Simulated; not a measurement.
## BN (P6_3/mmc): band gap by G0W0 on PBE

How far does one-shot GW move the PBE gap of BN (P6_3/mmc)?

Method: PBE, then G0W0 on it, plane waves, PAW.

**The experiments to reproduce.**

- Gap 5.98 eV: direct gap suggested from cathodoluminescence and absorption; cathodoluminescence and optical absorption; bulk crystal (high-quality single crystal, earlier work) (quoted in “Near band gap photoluminescence properties of hexagonal boron nitride”, 2008, arxiv:0804.2760).

### 1. Starting point

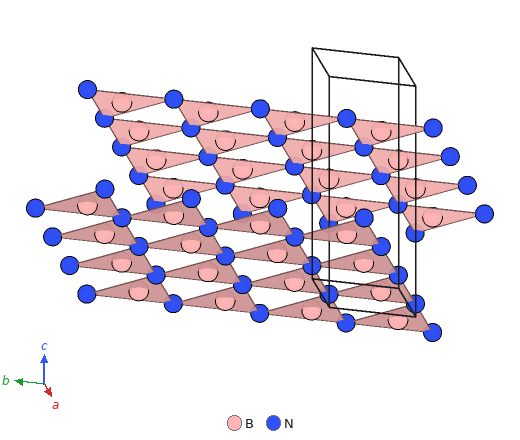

The starting structure, seen from a free direction (boron pink, nitrogen blue). 4×4×1 cells are drawn. Some periodic images of atoms are drawn too.

The cell and positions come from the Crystallography Open Database and are kept as given unless a step says otherwise. The default PAW set here is soft_2. Its files were made with PBE.

### 2. The PBE band structure

Levels along a band path and on the mesh show where this functional puts the band edges.

This step: DFT, PBE, plane waves, PAW.

input.yaml reads:

```yaml
crystal:
  lattice:
    - [2.50399, 0.0, 0.0]
    - [-1.251995, 2.1685189508, 0.0]
    - [0.0, 0.0, 6.6612]
  atoms:
    - { symbol: B, position: [0.3333333333, 0.6666666667, 0.25] }
    - { symbol: B, position: [0.6666666667, 0.3333333333, 0.75] }
    - { symbol: "N", position: [0.3333333333, 0.6666666667, 0.75] }
    - { symbol: "N", position: [0.6666666667, 0.3333333333, 0.25] }
kpoints:
  mp_grid: { grid: [12, 12, 4] }
  band_path:
    path:
      - [[0.0, 0.0, 0.0], [0.5, 0.0, 0.0], [0.33333333, 0.33333333, 0.0], [0.0, 0.0, 0.0], [0.0, 0.0, 0.5], [0.5, 0.0, 0.5], [0.33333333, 0.33333333, 0.5], [0.0, 0.0, 0.5]]
      - [[0.5, 0.0, 0.5], [0.5, 0.0, 0.0]]
      - [[0.33333333, 0.33333333, 0.5], [0.33333333, 0.33333333, 0.0]]
    npoints: 10
hamiltonian:
  xc: pbe
scf:
  occupations: { method: fermi_dirac, width: 0.02 }
  n_extra_bands: 5
output:
  eigenvalues: true
  write_density: true
  write_potential: true
  elf: true
  volumetric_format: npy
```

On the command line:

```console
> dft run input.yaml --threads 2 --pin off --max-ram 92160MiB --backend cuda --events-out ev --progress --plain --runs-dir out --devices 1 --max-vram 13GiB  # rebuilt from the run's record
```

Numbers of over 12 decimals in the logs are rounded to 6 here.

Output:

```text
scf.n_extra_bands = 5 over 8 filled bands (N_el = 16.0): the run solves 13 bands
GPUs: using 1 of 1 available (devices: 1).
Engine: dft, x86_64-unknown-linux-gnu
Pseudopotentials: kind: paw
Pseudopotential: B, paw, valence charge 3, recommended cutoff 420 eV (normal), B.paw
Pseudopotential: N, paw, valence charge 5, recommended cutoff 420 eV (normal), N.paw
Functional definition: PBE
  parameter kappa = 0.804
  parameter beta = 0.066725
  exchange = pbe_x(kappa = kappa, mu = beta*pi^2/3)
  correlation = pbe_c(beta = beta)
device memory: the entry about to start is reckoned to put 1.2 GiB on a device that reports 67.7 GiB free (of which the cap on the GPU budget leaves the run 13.0 GiB)
GPU FFT provider: cuFFT
GPU libraries: cuBLAS 13.8.2, cuFFT 12.4.0, cuSOLVER 12.3.4
Crystal: 4 atoms, lattice volume = 36.170 Å³
Basis set: ecut = 420 eV, 713 PW (Γ)
Bands: 13, of which v1, the nominal top of the filled ones, is band 8 counted from 1 (7 counted from 0)
Symmetry: 24 space group operations
Space group: P63/mmc (ITA 194), of the structure as read, at distance tolerance 3.3e-5 Å
k-points: 57 of 576
Non-local potential: B, projectors of the file, l = 0: 2, l = 1: 2, l = 2: 1
Non-local potential: N, projectors of the file, l = 0: 2, l = 1: 2, l = 2: 1
PAW form: soft (Blöchl's): semilocal exchange-correlation on the pseudo side does not see the compensation charge
PAW one-centre angular grid: B, 110 points (default); XC on 64 Gauss nodes
PAW one-centre angular grid: N, 110 points (default); XC on 64 Gauss nodes
Initial density: superposition of atomic densities (neutral atoms: chi_scale 0, normalization atom), corrected by the library's trained network
Initial wavefunctions: pseudopotential atomic-orbital guess
GPU buffer pool allocated for 14580 grid points (all kernels)
GPU transforms: local potential and band sums: pruned to the plane-wave sphere, on 18×18×45
Functional: x = pbe(κ = 0.804, μ = 0.219515), c = pbe(β = 0.066725)
SCF iter   1: F=—  HF=-1084.807933 eV  |F-HF|=—  |Δ(HF+E_count)|=         —  Δρ=1.50e-3  dr2=2.21e-4  ethr=1.77e-3  ⟨swp⟩=6.1  Hψ=4489  notcnv=0
preconditioner: auto → none  [insulator: Δε(μ)=4.282 eV  Ē_g=16.584 eV  σ=0.020 eV  W_gap=1.00  n_scr=4 (ndim 8)  ℏωp=24.7 eV  f_vac=0.023  D(μ)=0.00/eV (n_scr^D=0)  ε∞_Penn≈3.2]
SCF iter   2: F=—  HF=-1084.808982 eV  |F-HF|=—  |Δ(HF+E_count)|=   1.05e-3  Δρ=7.57e-4  dr2=4.38e-5  ethr=1.38e-6  ⟨swp⟩=2.1  Hψ=1823  notcnv=0  defer=38
SCF iter   3: F=—  HF=-1084.809294 eV  |F-HF|=—  |Δ(HF+E_count)|=   3.12e-4  Δρ=3.54e-4  dr2=9.04e-6  ethr=2.73e-7  ⟨swp⟩=2.0  Hψ=1067  notcnv=0  defer=38
iter 4 did not close the SCF: its close was put off for the readings that it lacked (scf_convergence_deferred on its scf_iter line)
SCF iter   4: F=-1084.809376 eV  HF=-1084.809376 eV  |F-HF|=2.19e-7  |Δ(HF+E_count)|=   8.19e-5  Δρ=2.00e-5  dr2=4.86e-8  ethr=5.65e-8  ⟨swp⟩=2.1  Hψ=1138  notcnv=0  defer=38
iter 5 did not close the SCF: its close was put off for the readings that it lacked (scf_convergence_deferred on its scf_iter line)
SCF iter   5: F=-1084.809376 eV  HF=-1084.809376 eV  |F-HF|=1.46e-8  |Δ(HF+E_count)|=   2.30e-7  Δρ=5.15e-6  dr2=4.41e-9  ethr=3.03e-10  ⟨swp⟩=2.0  Hψ=1136  notcnv=0  defer=38
SCF iter   6: F=-1084.809376 eV  HF=-1084.809376 eV  |F-HF|=2.82e-10  |Δ(HF+E_count)|=   1.67e-8  Δρ=7.34e-7  dr2=8.78e-11  ethr=2.75e-11  ⟨swp⟩=4.2  Hψ=2896  notcnv=0
SCF 1 converged in 6 iterations: F = -1084.809376 eV  dr2 = 8.78e-11
  greatest PAW one-centre occupation: 0.797 electrons in one spin orbital (limit 2), on the N atom at site 3 (counted from 0), in its partial waves of l = 0
device memory: the entry about to start is reckoned to put 0.8 GiB on a device that reports 71.8 GiB free (of which the cap on the GPU budget leaves the run 13.0 GiB)
NSCF: frozen V_eff on 93 k-points, pencils in batches of 32, up to order 60
SCF converged after 6 iterations
Free energy (F): -1084.809376 eV
Harris-Foulkes:  -1084.809376 eV  (|F-HF|=2.82e-10)
Internal energy: -1084.809376 eV  (E = F + TS)
E sigma→0 (E₀):  -1084.809376 eV
Fermi energy:    6.870256 eV
--- Per-component energies (eV) ---
  E_band       = -38.483117
  E_kinetic    = 366.916570
  E_local      = -696.310916  (includes V_loc(G=0)·N_el)
  E_nonlocal   = 115.663041
  E_hartree    = 224.896436
  E_xc         = -184.452470
  E_vxc        = -228.847037  (∫ρ·V_xc dr)
  E_paw        = -413.647018  (= ΣΔE_a)
  E_vpaw       = -45.697947  (= ΣTr[D̂ρ^β])
  E_aug_tail   = 0.000204  (compensation charges beyond the density's cutoff)
  E_ewald      = -497.875223
  E_smearing   = -0.000000  (= −TS)
  E_closure    = 0.000000  (closes the sum)
  Σ components = -1084.809376   (vs F -1084.809376, Δ=0.00e0)
--- Band table (eV; the first three rows and the last of 57) ---
  k-point 0: bands = [... 4 lower, 3.3832, 3.3832, 3.4180, 3.4180, 9.9559, 14.9919, 16.2894, 16.2894, ... 1 higher]
  k-point 1: bands = [... 4 lower, 3.3886, 3.3886, 3.4135, 3.4135, 10.6485, 14.0937, 16.3068, 16.3068, ... 1 higher]
  k-point 2: bands = [... 4 lower, 3.4008, 3.4008, 3.4008, 3.4008, 12.3018, 12.3018, 16.3486, 16.3486, ... 1 higher]
  k-point 56: bands = [... 4 lower, -2.4373, -2.4373, 4.7118, 4.7118, 9.3589, 9.3589, 16.7361, 16.7361, ... 1 higher]
```

Elapsed: 5 s, on 1 × NVIDIA H100 80GB HBM3 (shared by 6 runs) with 2 threads of AMD EPYC 7R13 (Zen 3), shared host; peak memory 0.89 GiB; 2.7 s of CPU time.

The column dr2 measures how far the density is from self-consistency, as an energy; F and HF (Harris–Foulkes) agree once it is small.

This step gave:

| Quantity | Value |
| --- | --- |
| filled bands | 8 |
| gap | 4.248 eV |
| valence top at | k = (0.300, 0.300, 0.000) |
| conduction bottom at | M |
| least direct gap | 4.647 eV |

Over mesh and path the gap is 4.248 eV, from k = (0.300, 0.300, 0.000) to k = (0.500, 0.000, 0.000). The least direct gap found is 4.647 eV, at k = (0.333, 0.333, 0.500). On the 12×12×4 mesh alone the same run gives 4.289 eV, so that mesh misses an edge of PBE: 4.289 − 4.248 = +0.041 eV.

The electronic bands at the labelled points (eV, zero at the top of the highest nominally filled band; v1 is the highest filled band, c1 the lowest empty one):

```
    point     v4     v3     v2     v1    c1     c2     c3     c4
        Γ  -1.37  -1.37  -1.33  -1.33  5.20  10.24  11.54  11.54
        M  -4.19  -4.12  -1.47  -0.48  4.25   5.60   9.50   9.93
        K  -7.18  -7.18  -0.12  -0.12  4.81   4.81  10.77  13.18
        Γ  -1.37  -1.37  -1.33  -1.33  5.20  10.24  11.54  11.54
        A  -1.35  -1.35  -1.35  -1.35  7.55   7.55  11.60  11.60
        L  -4.16  -4.16  -0.96  -0.96  4.71   4.71   9.88   9.88
        H  -7.19  -7.19  -0.04  -0.04  4.61   4.61  11.98  11.98
        A  -1.35  -1.35  -1.35  -1.35  7.55   7.55  11.60  11.60
jump to L  -4.16  -4.16  -0.96  -0.96  4.71   4.71   9.88   9.88
        M  -4.19  -4.12  -1.47  -0.48  4.25   5.60   9.50   9.93
jump to H  -7.19  -7.19  -0.04  -0.04  4.61   4.61  11.98  11.98
        K  -7.18  -7.18  -0.12  -0.12  4.81   4.81  10.77  13.18
```

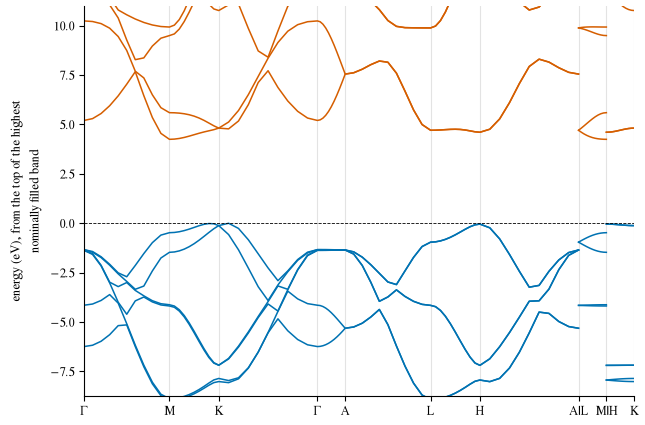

Electronic bands along the path; lines of filled and empty bands in two colours.

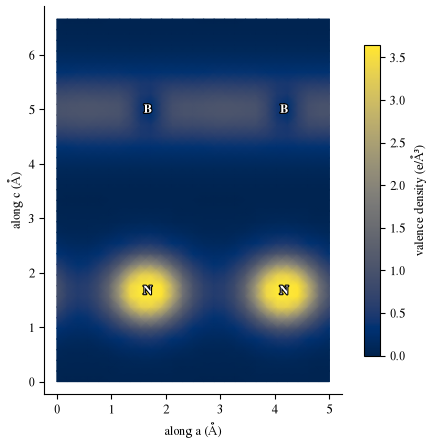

Valence density in the ac plane at fractional y = 0.333, with atoms of B and N within 0.2 Å of it. It is the smooth field of the valence electrons, not physical close to the nuclei.

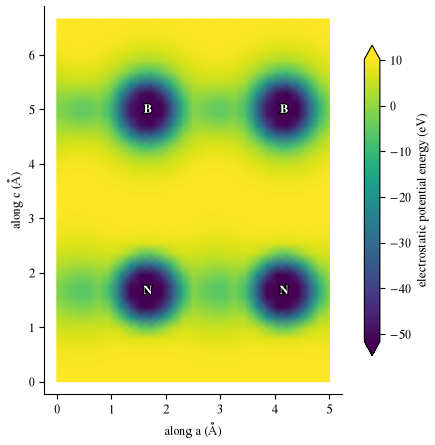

Electrostatic potential energy in the ac plane at fractional y = 0.333, with atoms of B and N within 0.2 Å of it. With pseudopotentials it is smooth inside the atoms' cores, unlike the true potential.

### 3. One-shot GW

G0W0 replaces the xc potential by a self-energy built once from the orbitals of the start. Levels are corrected in the window of bands that the input names, at points of the mesh.

This step: G0W0 on PBE, plane waves, PAW.

input.yaml, the sections that differ from step 2:

```yaml
kpoints:
  mp_grid: { grid: [9, 9, 2] }
scf:
  occupations: { method: fixed }
gw:
  n_empty_bands: 232
  ecut_chi: 200.0
  qp_bands: [v2, c2]
  qp_kpoints: band_edges
  screening: { model: contour_deformation }
# crystal, hamiltonian: as in step 2
# output: removed
```

Output:

```text
GPUs: using 1 of 1 available (devices: 1).
[...]
GPU FFT provider: cuFFT
GPU libraries: cuBLAS 13.8.2, cuFFT 12.4.0, cuSOLVER 12.3.4
Crystal: 4 atoms, lattice volume = 36.170 Å³
Basis set: ecut = 420 eV, 713 PW (Γ)
Bands: 12, of which v1, the nominal top of the filled ones, is band 8 counted from 1 (7 counted from 0)
Symmetry: 24 space group operations
[...]
k-points: 24 of 162
[...]
GPU buffer pool allocated for 14580 grid points (all kernels)
[...]
SCF iter   1: F=—  HF=-1084.807366 eV  |F-HF|=—  |Δ(HF+E_count)|=         —  Δρ=1.49e-3  dr2=2.05e-4  ethr=1.77e-3  ⟨swp⟩=5.0  Hψ=1592  notcnv=0  defer=43
[...]
SCF iter   6: F=-1084.808775 eV  HF=-1084.808775 eV  |F-HF|=1.91e-10  |Δ(HF+E_count)|=   9.11e-9  Δρ=5.30e-7  dr2=4.90e-11  ethr=2.22e-11  ⟨swp⟩=4.1  Hψ=1286  notcnv=0
SCF 1 converged in 6 iterations: F = -1084.808775 eV  dr2 = 4.90e-11
[...]
NSCF: frozen V_eff on 24 k-points, pencils in batches of 32, up to order 48
the band table was solved once the SCF had ended and its energy, with any forces and stress, was formed, with the checks that follow a solve (1788 applications of the Hamiltonian). They found nothing against the state; the energy, forces and stress were not computed again (output.eigenvalues in the input reference)
[...]
NSCF: frozen V_eff on 24 k-points
G₀W₀ screening: q 1/24
[... further progress lines ...]
[...]
SCF converged after 6 iterations
Free energy (F): -1084.808775 eV
[...]
Internal energy: -1084.808775 eV  (E = F + TS)
E sigma→0 (E₀):  -1084.808775 eV
Fermi energy:    4.712468 eV
[...]
--- Band table (eV; the first three rows and the last of 24) ---
  k-point 0: bands = [... 4 lower, 3.3840, 3.3840, 3.4187, 3.4187, 9.9566, 14.9928, 16.2900, 16.2900]
  k-point 1: bands = [... 4 lower, 3.4016, 3.4016, 3.4016, 3.4016, 12.3026, 12.3026, 16.3493, 16.3493]
  k-point 2: bands = [... 4 lower, 2.4252, 2.4562, 2.9397, 2.9817, 10.3844, 14.8185, 15.9983, 16.2961]
  k-point 23: bands = [... 4 lower, -2.4367, -2.4367, 4.7125, 4.7125, 9.3592, 9.3592, 16.7367, 16.7367]
--- G₀W₀: contour deformation, 6 samples at zero and on the imaginary axis and 1 off it, 162 q-points, 232 empty bands' worth ---
  eigenvalues of the whole cell's RPA ε∞ on this k-mesh (on a slab, of 1 + 4πα/V) = 2.5184, 4.5262, 4.5262; static W/v taken at q = 0 is 0.286400
  bands read: the sum over 240 bands ends inside a degenerate multiplet in 2 slots, whose members it reads at an even weight; the widest, k=0: bands 240 to 241 (counted from 1) at 1/2 each
  gw.qp_kpoints: band_edges: 12 of 24 stored k-points solved, in 2 passes; an edge of the gap read off the rows below is read off those points alone
    valence top: of the k-points left out ik 14 came nearest to being solved in a further pass, in band 8 (counted from 1, as in the quasiparticle table): it holds the edge there only if its correction is more favourable than any solved in that band by at least 0.891 eV; those differ by 0.308 eV
    conduction bottom: of the k-points left out ik 14 came nearest to being solved in a further pass, in band 9 (counted from 1, as in the quasiparticle table): it holds the edge there only if its correction is more favourable than any solved in that band by at least 0.818 eV; those differ by 0.563 eV
    ik  band        ε_KS         Σx   Σc(E_QP)       V_xc       Z   E_QP_lin       E_QP  E_QP is
     0     7      3.4187   -23.6356     3.1111   -19.2169  0.7929     2.0922     2.1112  root
     0     8      3.4187   -23.6356     3.1111   -19.2169  0.7929     2.0922     2.1112  root
     0     9      9.9566    -4.9315    -4.0158    -9.1452  0.8378    10.1547    10.1543  root
     0    10     14.9928    -7.8108    -5.6957   -14.3512  0.7540    15.8534    15.8375  root
     1     7      3.4016   -23.6212     3.1176   -19.1918  0.7928     2.0707     2.0898  root
     1     8      3.4016   -23.6212     3.1176   -19.1918  0.7928     2.0707     2.0898  root
     1     9     12.3026    -6.3522    -4.5401   -11.3770  0.8125    12.7900    12.7873  root
     1    10     12.3026    -6.3522    -4.5401   -11.3770  0.8125    12.7900    12.7873  root
     2     7      2.9397   -23.4893     3.2233   -18.9283  0.7900     1.5811     1.6021  root
     2     8      2.9817   -23.5266     3.2111   -18.9854  0.7902     1.6310     1.6517  root
     2     9     10.3844    -4.9024    -4.0474    -9.1625  0.8364    10.5975    10.5970  root
     2    10     14.8185    -8.0923    -5.7473   -14.7243  0.7518    15.7219    15.7032  root
     3     7      2.9604   -23.5084     3.2176   -18.9571  0.7901     1.6059     1.6268  root
     3     8      2.9604   -23.5084     3.2176   -18.9571  0.7901     1.6059     1.6268  root
     3     9     12.5986    -6.4336    -4.5858   -11.5330  0.8092    13.1155    13.1122  root
     3    10     12.5986    -6.4336    -4.5858   -11.5330  0.8092    13.1155    13.1122  root
     8     7      2.9343   -18.8977     2.7571   -14.9349  0.7716     1.7057     1.7286  root
     8     8      4.1247   -20.5205     2.6013   -16.8458  0.7757     3.0368     3.0514  root
     8     9      9.3696    -6.0211    -4.4500   -11.1006  0.8158    10.0030     9.9991  root
     8    10     10.6585    -7.7890    -4.8095   -13.4539  0.7948    11.5232    11.5140  root
     9     7      3.5260   -19.6329     2.6586   -15.8299  0.7745     2.3635     2.3817  root
     9     8      3.5260   -19.6329     2.6586   -15.8299  0.7745     2.3635     2.3817  root
     9     9      9.8145    -6.7468    -4.4888   -11.9257  0.8097    10.5096    10.5046  root
     9    10      9.8145    -6.7468    -4.4888   -11.9257  0.8097    10.5096    10.5046  root
    16     7      3.4822   -19.2624     2.6119   -15.4924  0.7757     2.3055     2.3242  root
    16     8      4.4056   -20.6344     2.5325   -17.0488  0.7776     3.3392     3.3525  root
    16     9      9.1167    -5.8541    -4.4554   -10.9361  0.8171     9.7472     9.7434  root
    16    10     10.2804    -7.5541    -4.7395   -13.1201  0.7986    11.1149    11.1069  root
    17     7      3.9704   -19.9823     2.5615   -16.3156  0.7770     2.8494     2.8651  root
    17     8      3.9704   -19.9823     2.5615   -16.3156  0.7770     2.8494     2.8651  root
    17     9      9.4959    -6.4537    -4.4814   -11.6110  0.8122    10.1763    10.1717  root
    17    10      9.4959    -6.4537    -4.4814   -11.6110  0.8122    10.1763    10.1717  root
    20     7      3.6807   -19.1813     2.5122   -15.5334  0.7776     2.5277     2.5451  root
    20     8      4.5939   -20.7010     2.4455   -17.2288  0.7787     3.5551     3.5673  root
    20     9      9.5938    -6.1307    -4.6953   -11.5486  0.8084    10.3221    10.3165  root
    20    10     10.2438    -7.6546    -4.7411   -13.2212  0.7969    11.0774    11.0693  root
    21     7      4.1655   -19.9665     2.4659   -16.4197  0.7786     3.0701     3.0846  root
    21     8      4.1655   -19.9665     2.4659   -16.4197  0.7786     3.0701     3.0846  root
    21     9      9.7445    -6.7188    -4.6189   -12.0727  0.8060    10.4853    10.4794  root
    21    10      9.7445    -6.7188    -4.6189   -12.0727  0.8060    10.4853    10.4794  root
    22     7      4.6354   -20.3223     2.3653   -16.9253  0.7809     3.5917     3.6038  root
    22     8      4.6354   -20.3223     2.3653   -16.9253  0.7809     3.5917     3.6038  root
    22     9      9.5680    -6.5928    -4.7114   -12.0650  0.8051    10.3351    10.3288  root
    22    10      9.5680    -6.5928    -4.7114   -12.0650  0.8051    10.3351    10.3288  root
    23     7      4.7125   -20.6116     2.3882   -17.1974  0.7804     3.6746     3.6865  root
    23     8      4.7125   -20.6116     2.3882   -17.1974  0.7804     3.6746     3.6865  root
    23     9      9.3592    -6.1726    -4.6534   -11.5476  0.8092    10.0861    10.0807  root
    23    10      9.3592    -6.1726    -4.6534   -11.5476  0.8092    10.0861    10.0807  root
```

Run time: 13 s. Hardware: 1 × NVIDIA H100 80GB HBM3 (shared by 6 runs) with 2 threads; peak memory 1.3 GiB; 13 s of CPU time.

Numbers from this step:

```yaml
bands_summed: 240
rpa_eps_infinity_on_this_mesh_eigenvalues: 2.518, 4.526, 4.526
plane_waves_in_the_screening_matrix: 225
q_points_in_the_mesh: 162
g0w0_gap_over_the_corrected_points: 6.057 eV
k_of_the_valence_top: 0.3333, 0.3333, -0.5
k_of_the_conduction_bottom: 0.1111, 0.4444, 0
starting_gap_on_the_mesh: 4.404 eV
z_at_the_valence_top: 0.7804
z_at_the_conduction_bottom: 0.8171
least_direct_g0w0_gap_over_the_corrected_points: 6.391 eV
```

Over 12 of 24 irreducible mesh points the G0W0 gap is 6.057 eV, from k = (0.333, 0.333, -0.500) to k = (0.111, 0.444, 0.000). The PBE gap of this run on the mesh is 4.404 eV. The two states that bound the G0W0 gap lie that far apart at the start, so the correction of the gap is 6.057 − 4.404 = +1.653 eV. The start of this run differs from the step before in mesh (12×12×4 and 9×9×2).

Labels follow the order of the start: v1 is the top filled band, c1 the lowest empty one; levels that stay degenerate share a row, the window can cut a multiplet, doubted levels are not marked in this list, bands outside the window were not corrected, and the list may be a part of the corrected levels. The levels before and after the correction (eV, zero at the valence-band top of each column):

```
           conduction bottom  valence top
Kohn-Sham               4.40         0.00
     G0W0               6.06         0.00
```

```
                              level  occupation  energy (eV)
Kohn-Sham        (0.111 0.444 0) v2           2       -1.230
Kohn-Sham        (0.111 0.444 0) v1           2       -0.307
Kohn-Sham        (0.111 0.444 0) c1           0        4.404
Kohn-Sham        (0.111 0.444 0) c2           0        5.568
Kohn-Sham  (0.333 0.333 -0.5) v2-v1           2        0.000
Kohn-Sham  (0.333 0.333 -0.5) c1-c2           0        4.647
     G0W0        (0.111 0.444 0) v2           2       -1.362
     G0W0        (0.111 0.444 0) v1           2       -0.334
     G0W0        (0.111 0.444 0) c1           0        6.057
     G0W0        (0.111 0.444 0) c2           0        7.420
     G0W0  (0.333 0.333 -0.5) v2-v1           2        0.000
     G0W0  (0.333 0.333 -0.5) c1-c2           0        6.394
```

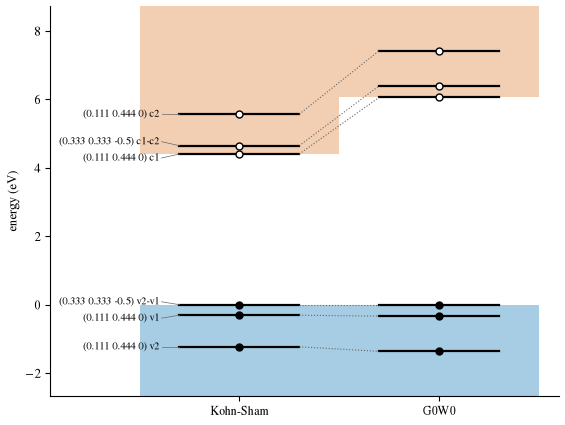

Levels before and after the correction. Shaded: valence and conduction bands. Filled marks are occupied levels, open marks empty ones.

(Continued in part 2 of 2.)

[Paths, hosts, dates, memory and timing lines, banners, echoed tables and standing remarks are left out of the program output.]

[Logs are printed without paths, hosts, clocks, repeated set-up lines and the standing remarks that a program may print on its own settings, such as how far it seeks lower states.]

[Runs of the session that timed out or met a known fault of the program may be left out.]

[Cells called generated may have been cut or substituted from an entry of the Crystallography Open Database or the Materials Project.]

[Hosts, paths, dates, database ids (printed as entryN), source tags and the programs' standing remarks are cut or masked in the printed files.]

[Where an RPA ε∞ is given, it is that of the G0W0 mesh and is not shown converged in it. Names of k-points follow the symmetry that the program found, which can be lower than the space group named. Band edges on a path are those of the sampled points; other points can move an edge, and change direct to indirect where valleys lie close.]

[Hybrid gaps are those of their k-mesh and are not shown converged in it.]
